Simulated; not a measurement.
**Run report: BN, single-point calculation**

The run: single-point calculation of BN (2 atoms in the cell). Method and program: DFT PBE+D3(BJ), scalar-relativistic, plane waves, PAW, PAW set soft_1, no spin polarisation.

The structure derives from a Materials Project entry.

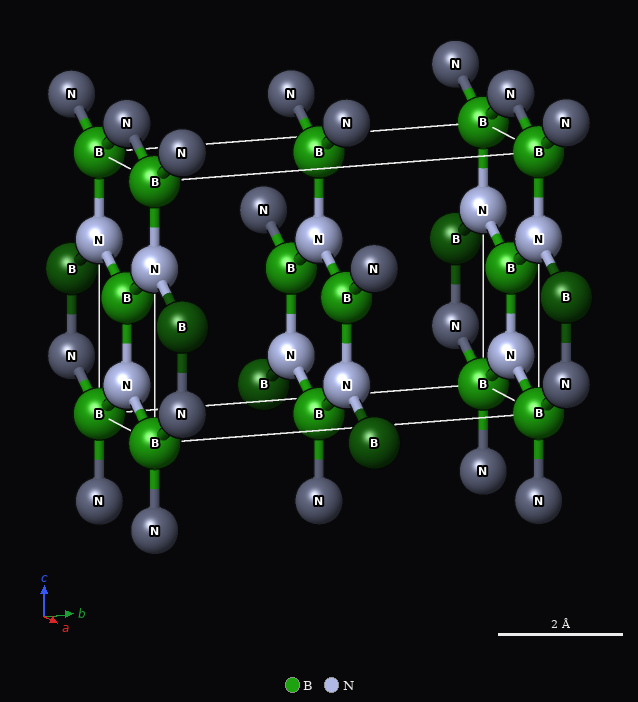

Figure 1. The structure as given in the input (ball-and-stick view of the cell 4 times as large as that of the calculation, set on its symmetry axes, seen slightly off an axis; neighbours outside the cell are drawn fainter). Near neighbours in the crystal (not all of them lie inside the picture): B has 3 N at 1.45 Å; N has 3 B at 1.45 Å.

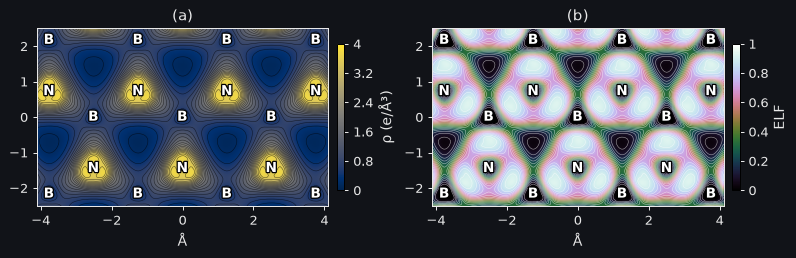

Figure 2. (a) valence electron density; (b) ELF on the (010) plane of the conventional cell. B–N (1.45 Å): the density is about 1.8 e/Å³ at the midpoint; the ELF peaks at about 0.95 between the atoms, which marks a polar covalent bond. Away from the nuclei the density in this plane falls to 0.14 e/Å³ at its lowest. In a PAW calculation such maps are meaningful between the atoms, not at the nuclei.

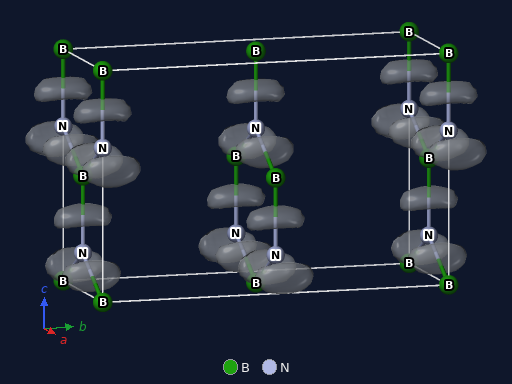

Figure 3. Isosurface of the electron localisation function at 0.85 (grey), seen slightly off an axis. Core shells and regions of very low density are left out. Sticks mark near contacts. The outline is the cell set on symmetry axes. Values along the shortest contacts: B–N (1.45 Å): the ELF peaks at about 0.95 between the atoms, which marks a shared but strongly polarised pair.

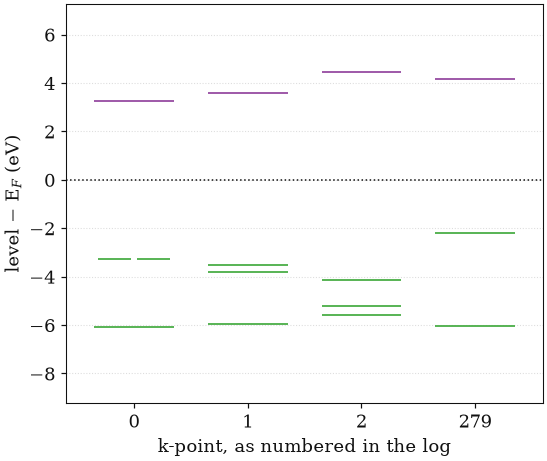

Figure 4. Kohn–Sham levels near the Fermi level (dotted) at the few k-points that the log prints; levels within 0.02 eV of each other stand side by side. Among these points the highest filled and lowest empty levels are 5.47 eV apart; the gap on the full mesh, 3.66 eV, has an edge at a point that isn't printed.

The input that produced these results follows, with the program's output.

Input
```yaml
crystal:
  lattice:
    - [0.0, 3.3378892254, 2.1683893515]
    - [1.2535755126, 0.0, 2.1683893515]
    - [1.2535755126, 3.3378892254, 0.0]
  atoms:
    - { symbol: B, position: [0.0001022582, 0.0001022582, 0.9998977418] }
    - { symbol: "N", position: [0.6665977318, 0.6665977318, 0.3334022682] }
basis:
  ecutwfc: 520.0
kpoints:
  mp_grid: { grid: [12, 12, 12] }
hamiltonian:
  xc: pbe
  pseudopotentials: { kind: paw, paw: { folder: soft_1 } }
  dispersion: d3bj
scf:
  occupations: { method: gaussian, width: 0.05 }
output:
  forces: true
  stress: true
  eigenvalues: true
  write_density: true
  write_potential: true
  elf: true
  volumetric_format: npy
```

Run as:
```bash
dft run input.yaml --threads 1 --pin off --max-ram 2048MiB --backend cpu --events-out ev --progress --plain --runs-dir out
```

What the program printed
```
Engine: dft, x86_64-unknown-linux-gnu
Pseudopotentials: kind: paw
Pseudopotential: B, paw, valence charge 3, recommended cutoff 420 eV (normal), [file]
Pseudopotential: N, paw, valence charge 5, recommended cutoff 420 eV (normal), [file]
Functional definition: PBE
  parameter kappa = 0.804
  parameter beta = 0.06672455060314922
  exchange = pbe_x(kappa = kappa, mu = beta*pi^2/3)
  correlation = pbe_c(beta = beta)
Crystal: 2 atoms, lattice volume = 18.146 Å³
Basis set: ecut = 520 eV, 505 PW (Γ), exchange–correlation on 60×40×54 points (8 copies of the dense FFT grid, shifted against one another)
Bands: 8, of which v1, the nominal top of the filled ones, is band 4 counted from 1 (3 counted from 0)
Symmetry: 4 space group operations
Space group: Fmm2 (ITA 42), of the structure as read, at distance tolerance 2.6e-5 Å
k-points: 280 of 1728 (time reversal used)
Non-local potential: B, projectors of the file, l = 0: 2, l = 1: 2, l = 2: 1
Non-local potential: N, projectors of the file, l = 0: 2, l = 1: 2, l = 2: 1
PAW form: soft (Blöchl's): semilocal exchange-correlation on the pseudo side does not see the compensation charge
PAW one-centre angular grid: B, 110 points (default); XC on 64 Gauss nodes
PAW one-centre angular grid: N, 110 points (default); XC on 64 Gauss nodes
Initial density: superposition of atomic densities (chi_scale 0.1, normalization cell, long waves kept (reshape's long-wave potential 0.01 eV rms))
Initial wavefunctions: pseudopotential atomic-orbital guess
Functional: x = pbe(κ = 0.804, μ = 0.2195149727645171), c = pbe(β = 0.06672455060314922)
SCF iter   1: F=—  HF=-544.024988 eV  |F-HF|=—  |Δ(HF+E_count)|=         —  Δρ=1.45e-1  dr2=3.79e0  ethr=3.10e-3  ⟨swp⟩=4.2  Hψ=15074  notcnv=0
preconditioner: auto → none  [insulator: Δε(μ)=5.184 eV  Ē_g=19.730 eV  σ=0.050 eV  W_gap=1.00  n_scr=2 (ndim 8)  ℏωp=24.7 eV  f_vac=0.000  D(μ)=0.00/eV (n_scr^D=0)  ε∞_Penn≈2.6]
SCF iter   2: F=—  HF=-542.823657 eV  |F-HF|=—  |Δ(HF+E_count)|=    1.20e0  Δρ=7.01e-2  dr2=4.85e-1  ethr=3.10e-3  ⟨swp⟩=3.0  Hψ=7593  notcnv=0
SCF iter   3: F=—  HF=-542.699894 eV  |F-HF|=—  |Δ(HF+E_count)|=   1.24e-1  Δρ=2.34e-2  dr2=5.72e-2  ethr=3.10e-3  ⟨swp⟩=2.3  Hψ=5044  notcnv=0
SCF iter   4: F=—  HF=-542.693090 eV  |F-HF|=—  |Δ(HF+E_count)|=   6.80e-3  Δρ=8.34e-3  dr2=7.08e-3  ethr=7.14e-4  ⟨swp⟩=2.0  Hψ=4174  notcnv=0
SCF iter   5: F=—  HF=-542.692808 eV  |F-HF|=—  |Δ(HF+E_count)|=   2.81e-4  Δρ=1.25e-3  dr2=1.51e-4  ethr=8.85e-5  ⟨swp⟩=2.9  Hψ=4281  notcnv=0
SCF iter   6: F=—  HF=-542.692839 eV  |F-HF|=—  |Δ(HF+E_count)|=   3.09e-5  Δρ=1.39e-4  dr2=2.20e-6  ethr=1.88e-6  ⟨swp⟩=2.0  Hψ=3345  notcnv=0
SCF iter   7: F=—  HF=-542.692840 eV  |F-HF|=—  |Δ(HF+E_count)|=   1.53e-7  Δρ=5.65e-6  dr2=3.40e-9  ethr=1.25e-9  ⟨swp⟩=6.7  Hψ=15160  notcnv=0
SCF iter   8: F=-542.692840 eV  HF=-542.692840 eV  |F-HF|=1.32e-11  |Δ(HF+E_count)|=   4.61e-9  Δρ=3.44e-7  dr2=1.24e-11  ethr=4.25e-11  ⟨swp⟩=4.7  Hψ=10415  notcnv=0
SCF 1 converged in 8 iterations: F = -542.692840 eV  dr2 = 1.24e-11
  greatest PAW one-centre occupation: 0.800 electrons in one spin orbital (limit 2), on the N atom at site 1 (counted from 0), in its partial waves of l = 0
SCF converged after 8 iterations
Free energy (F): -542.692840 eV
Harris-Foulkes:  -542.692840 eV  (|F-HF|=1.32e-11)
Internal energy: -542.692840 eV  (E = F + TS)
E sigma→0 (E₀):  -542.692840 eV
Fermi energy:    6.620631 eV
--- Per-component energies (eV) ---
  E_band       = -19.548266
  E_kinetic    = 181.317060
  E_local      = -332.218025  (includes V_loc(G=0)·N_el)
  E_nonlocal   = 43.143187
  E_hartree    = 112.712711
  E_xc         = -91.967712
  E_vxc        = -113.428229  (∫ρ·V_xc dr)
  E_paw        = -207.037941  (= ΣΔE_a)
  E_vpaw       = -23.787613  (= ΣTr[D̂ρ^β])
  E_aug_tail   = -0.000030  (compensation charges beyond the density's cutoff)
  E_ewald      = -248.361802
  E_disp       = -0.280288  (pairwise vdW)
  E_smearing   = -0.000000  (= −TS)
  E_closure    = 0.000000  (closes the sum)
  Σ components = -542.692840   (vs F -542.692840, Δ=0.00e0)
--- Forces (eV/Å), atoms counted from 1 ---
  atom   1  B      0.00000000     0.00000000     0.00152624
  atom   2  N      0.00000000    -0.00000000    -0.00152500
  max |Σ_I F_I| component: 1.24e-6 eV/Å
--- Stress (GPa, compression-positive) ---
       -0.027540       0.000000      -0.000000
        0.000000      -0.003337      -0.000000
       -0.000000      -0.000000      -0.030788
  P = ⅓ Tr σ = -0.0206 GPa (-0.206 kbar)
--- Band table (eV; the first three rows and the last of 280) ---
  k-point 0: bands = ["-13.1091", "0.5509", "3.3583", "3.3630", "9.8802", "16.2669", "16.3638", "17.7943"]
  k-point 1: bands = ["-12.9690", "0.6726", "2.7995", "3.1016", "10.2073", "16.2570", "16.8837", "17.2930"]
  k-point 2: bands = ["-12.5572", "1.0239", "1.4084", "2.4736", "11.0579", "15.9388", "16.1271", "18.4838"]
  k-point 279: bands = ["-9.9544", "-4.3237", "0.5722", "4.4062", "10.7764", "14.1666", "17.1385", "18.7901"]
```

Summary

```tsv
quantity	value
outcome	converged
space group (tolerance 0.01 Å)	Fmm2 (42)
electrons treated	8
free energy	−542.6928 eV
Fermi energy	6.621 eV
gap on the k-point mesh	3.66 eV
pressure	−0.02 GPa
largest force (length of the vector)	0.002 eV/Å
hardware	1 thread of AMD EPYC (Zen 5), 64 GiB of memory available, shared host
wall time	4.3 s
peak memory	0.43 GiB
```
